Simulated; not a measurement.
# Li3Mg(010) (Pmm2 bulk, slab 8 Å thick) with one Zr in place of Li in a 2 × 1 cell: relaxation and tunnelling images

Aim: relax Li3Mg(010) (Pmm2 bulk, slab 8 Å thick) with one Zr in place of Li in a 2 × 1 cell, then simulate its STM images at several biases.

Method: DFT PBE, scalar-relativistic, plane waves, PAW.

## Step 1: The system as given

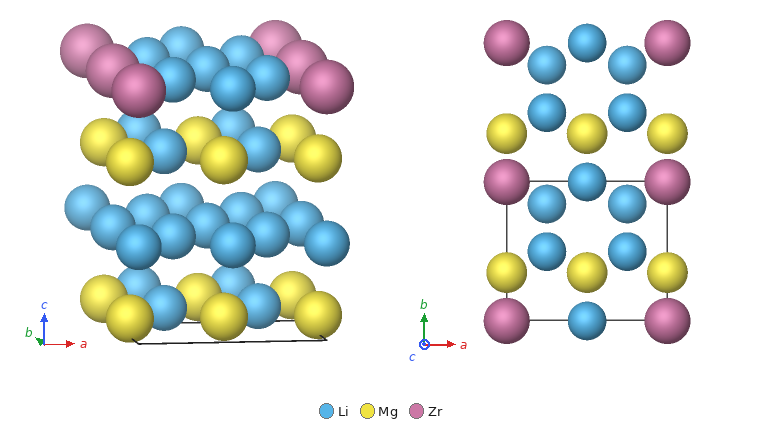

The starting structure, seen from the side (left, normal up) and from above (right) (lithium blue, magnesium yellow, zirconium pink; 1×2 surface cells, with atoms on the cell's edges repeated; the outline under the slab is one cell, and the vacuum is left out).

Structure file:

```cif
data_structure
_symmetry_space_group_name_H-M 'P 1'
_symmetry_Int_Tables_number 1
_cell_length_a 6.1025
_cell_length_b 5.2769
_cell_length_c 27.5829
_cell_angle_alpha 90.000
_cell_angle_beta 90.000
_cell_angle_gamma 90.000
_cell_volume 888.24
loop_
_atom_site_label
_atom_site_type_symbol
_atom_site_fract_x
_atom_site_fract_y
_atom_site_fract_z
_atom_site_occupancy
Li1 Li 0.25000 0.83601 0.36254 1
Li2 Li 0.75000 0.83601 0.36254 1
Mg1 Mg 0.00000 0.34273 0.36254 1
Mg2 Mg 0.50000 0.34273 0.36254 1
Li3 Li 0.00000 0.99453 0.45418 1
Li4 Li 0.50000 0.99453 0.45418 1
Li5 Li 0.25000 0.49340 0.45418 1
Li6 Li 0.75000 0.49340 0.45418 1
Li7 Li 0.25000 0.83601 0.54582 1
Li8 Li 0.75000 0.83601 0.54582 1
Mg3 Mg 0.00000 0.34273 0.54582 1
Mg4 Mg 0.50000 0.34273 0.54582 1
Zr1 Zr 0.00000 0.99453 0.63746 1
Li9 Li 0.50000 0.99453 0.63746 1
Li10 Li 0.25000 0.49340 0.63746 1
Li11 Li 0.75000 0.49340 0.63746 1
```

Slab cut from the bulk at the bulk's listed lattice constants, lower half held.

## Step 2: Relaxing the atoms

input.yaml reads:

```yaml
crystal:
  lattice:
    - [6.10251046, 0.0, 0.0]
    - [0.0, 5.2769431, 0.0]
    - [0.0, 0.0, 27.5829006994]
  atoms:
    - { symbol: Li, position: [0.25, 0.83600699, 0.3625434507] }
    - { symbol: Li, position: [0.75, 0.83600699, 0.3625434507] }
    - { symbol: Mg, position: [0.0, 0.3427309, 0.3625434507] }
    - { symbol: Mg, position: [0.5, 0.3427309, 0.3625434507] }
    - { symbol: Li, position: [0.0, 0.9945255, 0.4541811502] }
    - { symbol: Li, position: [0.5, 0.9945255, 0.4541811502] }
    - { symbol: Li, position: [0.25, 0.49340361, 0.4541811502] }
    - { symbol: Li, position: [0.75, 0.49340361, 0.4541811502] }
    - { symbol: Li, position: [0.25, 0.83600699, 0.5458188498] }
    - { symbol: Li, position: [0.75, 0.83600699, 0.5458188498] }
    - { symbol: Mg, position: [0.0, 0.3427309, 0.5458188498] }
    - { symbol: Mg, position: [0.5, 0.3427309, 0.5458188498] }
    - { symbol: Zr, position: [0.0, 0.9945255, 0.6374565493] }
    - { symbol: Li, position: [0.5, 0.9945255, 0.6374565493] }
    - { symbol: Li, position: [0.25, 0.49340361, 0.6374565493] }
    - { symbol: Li, position: [0.75, 0.49340361, 0.6374565493] }
basis:
  ecutwfc: 420.0
  fft_grid_basis: typed
kpoints:
  mp_grid: { grid: [4, 5, 1] }
hamiltonian:
  xc: pbe
scf:
  occupations: { method: gaussian, width: 0.1 }
output:
  forces: true
  eigenvalues: true
efield:
  axis: 3
  dipole_correction: true
  ramp_width: 0.04
relax:
  adjacent_minimum: "off"
  f_tol: 0.04
  max_steps: 40
  constraints: [{ sites: [0, 1, 2, 3, 4, 5, 6, 7] }]
```

Started as:

```console
$ dft run input.yaml --threads 2 --pin off --max-ram 4423MiB --backend cpu --events-out ev --progress --plain --runs-dir out
```

The program printed:

```text
Warning: RAYON_NUM_THREADS=2 ignored (pool sized by the plan → 2); use --threads N
Engine: dft, aarch64-unknown-linux-gnu
Pseudopotentials: kind: paw
Pseudopotential: Li, paw, valence charge 3, recommended cutoff 420 eV (normal), Li.paw
Pseudopotential: Mg, paw, valence charge 10, recommended cutoff 420 eV (normal), Mg.paw
Pseudopotential: Zr, paw, valence charge 12, recommended cutoff 420 eV (normal), Zr.paw
Functional definition: PBE
  parameter kappa = 0.804
  parameter beta = 0.06672455060314922
  exchange = pbe_x(kappa = kappa, mu = beta*pi^2/3)
  correlation = pbe_c(beta = beta)
Crystal: 16 atoms, lattice volume = 888.241 Å³
Basis set: ecut = 420 eV, 17361 PW (Γ), exchange–correlation on 90×72×384 points (8 copies of the dense FFT grid, shifted against one another)
Bands: 59, of which v1, the nominal top of the filled ones, is band 43 counted from 1 (42 counted from 0)
Symmetry: 2 space group operations
Space group: Pm (ITA 6), of the structure as read, at distance tolerance 9.6e-5 Å
k-points: 9 of 20 (time reversal used)
Non-local potential: Li, projectors of the file, l = 0: 3, l = 1: 2, l = 2: 1
Non-local potential: Mg, projectors of the file, l = 0: 3, l = 1: 2, l = 2: 1
Non-local potential: Zr, projectors of the file, l = 0: 3, l = 1: 2, l = 2: 2, l = 3: 2
PAW form: soft (Blöchl's): semilocal exchange-correlation on the pseudo side does not see the compensation charge
PAW one-centre angular grid: Li, 110 points (default); XC on 64 Gauss nodes
PAW one-centre angular grid: Mg, 110 points (default); XC on 64 Gauss nodes
PAW one-centre angular grid: Zr, 590 points (default); XC on 64 Gauss nodes
Initial density: superposition of atomic densities (neutral atoms: chi_scale 0, normalization atom), corrected by the library's trained network
Initial wavefunctions: pseudopotential atomic-orbital guess
Functional: x = pbe(κ = 0.804, μ = 0.2195149727645171), c = pbe(β = 0.06672455060314922)
SCF iter   1: F=—  HF=-14126.291738 eV  |F-HF|=—  |Δ(HF+E_count)|=         —  Δρ=4.44e-3  dr2=6.47e0  ethr=1.77e-3  p=-0.053 e·Å  D=-1.07e-2 V/Å  ΔV_dip=0.30 eV  dr2_dipole=3.04e0  V_vac-E_F(+/−)=3.55/3.25 eV  ⟨swp⟩=16.0  Hψ=3530  notcnv=0  defer=1
efield: sawtooth ramp at fractional position 0.9800 (placed from the atoms, in the widest stretch of the axis that holds none; the zero of the levels goes with the place), width 0.0400; the density the first Hamiltonian is built on has a dipole p = -0.053 e·Å; the dipole correction subtracts the counter field D = -1.07e-2 V/Å, which shifts the + side's vacuum level by +0.30 eV against the − side's; the planar-averaged density in the ramp window peaks in size at 2.5e-6 e/Å³
preconditioner: auto → LDOS  [metal: Δε(μ)=0.062 eV  Ē_g=3.386 eV  σ=0.100 eV  W_gap=0.32  n_scr=104 (ndim 8)  ℏωp=6.0 eV  f_vac=0.555  D(μ)=8.58/eV (n_scr^D=34)  β→1.0]
SCF iter   2: F=—  HF=-14126.182952 eV  |F-HF|=—  |Δ(HF+E_count)|=   1.09e-1  Δρ=2.90e-3  dr2=1.41e0  ethr=1.77e-3  p=0.032 e·Å  D=6.48e-3 V/Å  ΔV_dip=-0.18 eV  dr2_dipole=6.36e-1  V_vac-E_F(+/−)=3.63/3.81 eV  ⟨swp⟩=1.1  Hψ=613  notcnv=0  defer=44
SCF iter   3: F=—  HF=-14126.152615 eV  |F-HF|=—  |Δ(HF+E_count)|=   3.03e-2  Δρ=5.66e-4  dr2=1.44e-2  ethr=1.66e-3  p=0.005 e·Å  D=9.40e-4 V/Å  ΔV_dip=-0.03 eV  dr2_dipole=4.54e-3  V_vac-E_F(+/−)=3.65/3.67 eV  ⟨swp⟩=1.0  Hψ=477  notcnv=0  defer=46
SCF iter   4: F=—  HF=-14126.152098 eV  |F-HF|=—  |Δ(HF+E_count)|=   5.17e-4  Δρ=1.98e-4  dr2=8.43e-4  ethr=1.69e-5  p=0.007 e·Å  D=1.51e-3 V/Å  ΔV_dip=-0.04 eV  dr2_dipole=1.04e-4  V_vac-E_F(+/−)=3.65/3.70 eV  ⟨swp⟩=1.7  Hψ=550  notcnv=0  defer=50
SCF iter   5: F=—  HF=-14126.152202 eV  |F-HF|=—  |Δ(HF+E_count)|=   1.04e-4  Δρ=7.06e-5  dr2=3.22e-4  ethr=9.92e-7  p=0.010 e·Å  D=1.96e-3 V/Å  ΔV_dip=-0.05 eV  dr2_dipole=8.52e-5  V_vac-E_F(+/−)=3.66/3.71 eV  ⟨swp⟩=2.0  Hψ=603  notcnv=0  defer=50
SCF iter   6: F=-14126.152204 eV  HF=-14126.152216 eV  |F-HF|=1.22e-5  |Δ(HF+E_count)|=   1.42e-5  Δρ=2.87e-5  dr2=2.62e-5  ethr=4.71e-8  p=0.010 e·Å  D=2.07e-3 V/Å  ΔV_dip=-0.06 eV  dr2_dipole=1.79e-6  V_vac-E_F(+/−)=3.66/3.71 eV  ⟨swp⟩=18.4  Hψ=2660  notcnv=0
SCF 1 converged in 6 iterations: F = -14126.152204 eV  dr2 = 2.62e-5
relax step   1: F+E_penalty+E_count = -14126.15220402 eV  Δ(F+E_penalty+E_count) = +0.000e0 eV  max|allowed force component| = 3.029e-1 eV/Å  Δτ_max = 0.0000 Å  (6 SCF iters, dr2 threshold 4.00e-5 eV, accepted)
[... from here on, the SCF cycles and remarks between the steps are left out ...]
relax step   2: F+E_penalty+E_count = -14126.18576892 eV  Δ(F+E_penalty+E_count) = -3.356e-2 eV  max|allowed force component| = 2.392e-1 eV/Å  Δτ_max = 0.1923 Å  (7 SCF iters, dr2 threshold 5.73e-6 eV, accepted)
relax step   3: F+E_penalty+E_count = -14126.21204014 eV  Δ(F+E_penalty+E_count) = -2.627e-2 eV  max|allowed force component| = 8.078e-2 eV/Å  Δτ_max = 0.0654 Å  (7 SCF iters, dr2 threshold 3.58e-6 eV, accepted)
relax step   4: F+E_penalty+E_count = -14126.25908444 eV  Δ(F+E_penalty+E_count) = -4.704e-2 eV  max|allowed force component| = 1.639e-1 eV/Å  Δτ_max = 0.2000 Å  (9 SCF iters, accepted)
relax step   5: F+E_penalty+E_count = -14126.31807107 eV  Δ(F+E_penalty+E_count) = -5.899e-2 eV  max|allowed force component| = 1.790e-1 eV/Å  Δτ_max = 0.1917 Å  (8 SCF iters, dr2 threshold 3.07e-6 eV, accepted)
relax step   6: F+E_penalty+E_count = -14126.36772588 eV  Δ(F+E_penalty+E_count) = -4.965e-2 eV  max|allowed force component| = 1.351e-1 eV/Å  Δτ_max = 0.1947 Å  (6 SCF iters, dr2 threshold 3.20e-5 eV, accepted)
relax step   7: F+E_penalty+E_count = -14126.40582508 eV  Δ(F+E_penalty+E_count) = -3.810e-2 eV  max|allowed force component| = 3.440e-2 eV/Å  Δτ_max = 0.2000 Å  (6 SCF iters, dr2 threshold 1.04e-5 eV, accepted)
relax step   8: F+E_penalty+E_count = -14126.40582889 eV  Δ(F+E_penalty+E_count) = -3.812e-6 eV  max|allowed force component| = 3.422e-2 eV/Å  Δτ_max = 0.0000 Å  (4 SCF iters, accepted)
relax step   9: F+E_penalty+E_count = -14126.42025687 eV  Δ(F+E_penalty+E_count) = -1.443e-2 eV  max|allowed force component| = 4.818e-2 eV/Å  Δτ_max = 0.1976 Å  (8 SCF iters, accepted)
relax step  10: F+E_penalty+E_count = -14126.42524830 eV  Δ(F+E_penalty+E_count) = -4.991e-3 eV  max|allowed force component| = 5.758e-2 eV/Å  Δτ_max = 0.1497 Å  (7 SCF iters, dr2 threshold 2.30e-6 eV, accepted)
relax step  11: F+E_penalty+E_count = -14126.42836123 eV  Δ(F+E_penalty+E_count) = -3.113e-3 eV  max|allowed force component| = 2.714e-2 eV/Å  Δτ_max = 0.0567 Å  (5 SCF iters, dr2 threshold 3.32e-6 eV, accepted)
relax step  12: F+E_penalty+E_count = -14126.42836251 eV  Δ(F+E_penalty+E_count) = -1.282e-6 eV  max|allowed force component| = 2.719e-2 eV/Å  Δτ_max = 0.0000 Å  (4 SCF iters, accepted)
SCF converged after 4 iterations
Free energy (F): -14126.428363 eV
Harris-Foulkes:  -14126.428363 eV  (|F-HF|=1.86e-10)
Internal energy: -14126.362483 eV  (E = F + TS)
E sigma→0 (E₀):  -14126.395423 eV
Entropy (-TS):   -0.065879 eV (-4.117 meV/atom)
Fermi energy:    -1.021161 eV
Dipole field:    D = 0.005484 V/Å  (p = 0.026921 e·Å, saw-weighted, corrected)
Work function:   Φ+ = 3.5674 eV   Φ− = 3.7187 eV
Levels:          The Fermi level and band energies are counted from a zero that moves with the ramp; work functions are not
--- Per-component energies (eV) ---
  E_band       = -3039.812053
  E_kinetic    = 859.936287
  E_local      = -46896.365147  (includes V_loc(G=0)·N_el)
  E_nonlocal   = 100.463603
  E_hartree    = 21851.817537
  E_xc         = -380.846979
  E_vxc        = -473.109872  (∫ρ·V_xc dr)
  E_paw        = -4356.346462  (= ΣΔE_a)
  E_vpaw       = -334.370748  (= ΣTr[D̂ρ^β])
  E_aug_tail   = 0.000159  (compensation charges beyond the density's cutoff)
  E_efield     = 0.000074  (sawtooth field / dipole correction)
  E_vefield    = -0.000119  (∫n·V_field dr)
  E_ewald      = 14694.978445
  E_smearing   = -0.065879  (= −TS)
  E_closure    = -0.000000  (closes the sum)
  Σ components = -14126.428363   (vs F -14126.428363, Δ=0.00e0)
--- Forces (eV/Å), atoms counted from 1 ---
  atom   1  Li    -0.03854080     0.04601269     0.05100397
  atom   2  Li     0.03854080     0.04601269     0.05100397
  atom   3  Mg     0.00000000    -0.03704220     0.12656393
  atom   4  Mg     0.00000000    -0.06035986     0.09669109
  atom   5  Li     0.00000000     0.02527359    -0.09460092
  atom   6  Li     0.00000000     0.15535470    -0.30902069
  atom   7  Li     0.02222169    -0.08064337     0.04888046
  atom   8  Li    -0.02222169    -0.08064337     0.04888046
  atom   9  Li    -0.00460115    -0.00745486     0.00191377
  atom  10  Li     0.00460115    -0.00745486     0.00191377
  atom  11  Mg     0.00000000     0.02719337    -0.00656957
  atom  12  Mg     0.00000000    -0.01021777    -0.00366262
  atom  13  Zr     0.00000000    -0.01707378    -0.00263079
  atom  14  Li     0.00000000    -0.00721575    -0.01166397
  atom  15  Li     0.00480869     0.00413839     0.00066450
  atom  16  Li    -0.00480869     0.00413839     0.00066450
  max |Σ_I F_I| component: 3.19e-5 eV/Å
--- Band table (eV; the first three rows and the last of 9) ---
  k-point 0: bands = ["-77.0740", "-77.0551", "-76.9519", "-76.5688", "-50.4996", "-47.6331", "-47.6269", "-47.6215", "-47.6152", "-47.5402", "-47.5095", "-47.4834", "-47.4783", "-47.1068", "-47.0995", "-47.0563", "-43.8395", "-43.8322", "-43.8310", "-43.8187", "-43.8062", "-43.7890", "-43.7273", "-43.7054", "-43.6875", "-43.3371", "-43.3306", "-43.2994", "-28.5744", "-28.5148", "-28.4412", "-5.6757", "-5.2182", "-3.5175", "-2.5963", "-2.0526", "-1.9620", "-1.9560", "-1.6145", "-1.5190", "-1.4889", "-1.0811", "-1.0025", "-0.6504", "-0.5189", "-0.5124", "-0.4163", "-0.2909", "-0.0899", "0.1726", "0.9271", "1.2620", "1.4586", "1.5981", "1.7387", "2.1144", "2.4719", "2.5006", "2.6827"]
[... 3 lines left out ...]
--- Relaxed structure (12 steps of the walk, 12 accepted, 0 SCFs on fresh bases) ---
  F+E_penalty+E_count = -14126.42836251 eV   max|allowed force component| = 2.719e-2 eV/Å
  atoms:
    - { symbol: Li, position: [0.24999999999999997, 0.8360069899999999, 0.36254345069999994] }
    - { symbol: Li, position: [0.7499999999999999, 0.8360069899999999, 0.36254345069999994] }
    - { symbol: Mg, position: [0.0, 0.34273089999999995, 0.36254345069999994] }
    - { symbol: Mg, position: [0.49999999999999994, 0.34273089999999995, 0.36254345069999994] }
    - { symbol: Li, position: [0.0, 0.9945254999999998, 0.45418115019999994] }
    - { symbol: Li, position: [0.49999999999999994, 0.9945254999999998, 0.45418115019999994] }
    - { symbol: Li, position: [0.24999999999999997, 0.4934036099999999, 0.45418115019999994] }
    - { symbol: Li, position: [0.7499999999999999, 0.4934036099999999, 0.45418115019999994] }
    - { symbol: Li, position: [0.2615227719203269, 0.8355975906998129, 0.5342876732040226] }
    - { symbol: Li, position: [0.7384772280796729, 0.8355975906998129, 0.5342876732040226] }
    - { symbol: Mg, position: [0.0, 0.3317560166624335, 0.5556852573806792] }
    - { symbol: Mg, position: [0.49999999999999994, 0.33810145915316403, 0.5617827589984158] }
    - { symbol: Zr, position: [0.0, 0.8342763364964788, 0.6188083344880786] }
    - { symbol: Li, position: [0.49999999999999994, 0.8361225305525508, 0.6274411365436718] }
    - { symbol: Li, position: [0.24542682453007966, 0.33457272484899414, 0.6561718444646837] }
    - { symbol: Li, position: [0.7545731754699202, 0.33457272484899414, 0.6561718444646837] }
```

Run time: 4 min. Hardware: 2 threads of Arm Neoverse V2, shared host; peak memory 1.3 GiB.

Relaxation path:

```csv
step,energy from step 1 (eV/cell),largest force component (eV/Å)
1,0.0000,0.3029
2,-0.0336,0.2392
3,-0.0598,0.0808
4,-0.1069,0.1639
5,-0.1659,0.1790
6,-0.2155,0.1351
7,-0.2536,0.0344
8,-0.2536,0.0342
9,-0.2681,0.0482
10,-0.2730,0.0576
11,-0.2762,0.0271
12,-0.2762,0.0272
```

Step 1 is the start.

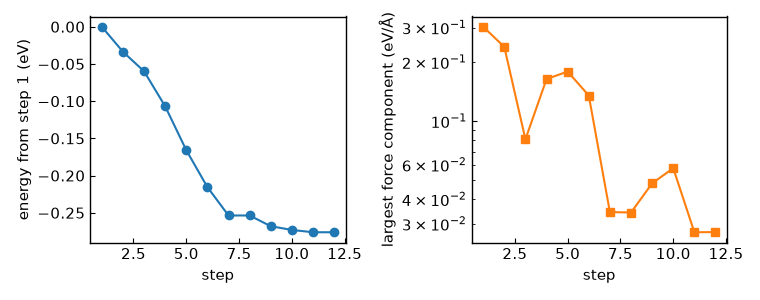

Energy and largest force along the relaxation.

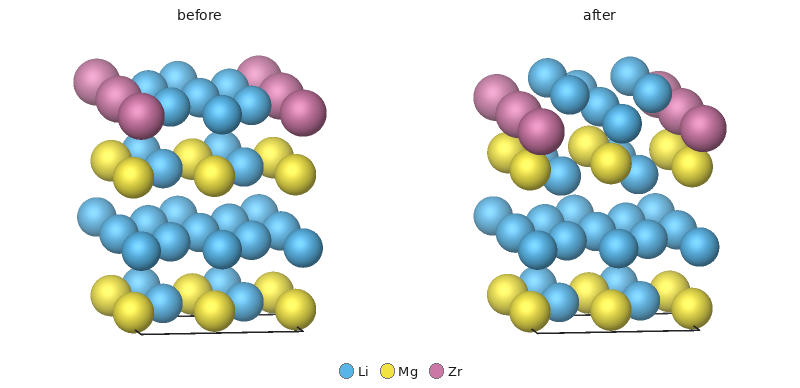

Before and after, at one scale.

The cell repeats along c, and a dipole correction in the vacuum removes the field between the copies.

Atoms 1, 2, 3, 4, 5, 6, 7, 8, counted from 1, stay fixed.

From the log: work function 3.57 eV (top face), 3.72 eV (bottom face); dipole along +c 0.027 e·Å per cell.

(Part 1 of 2 ends here.)
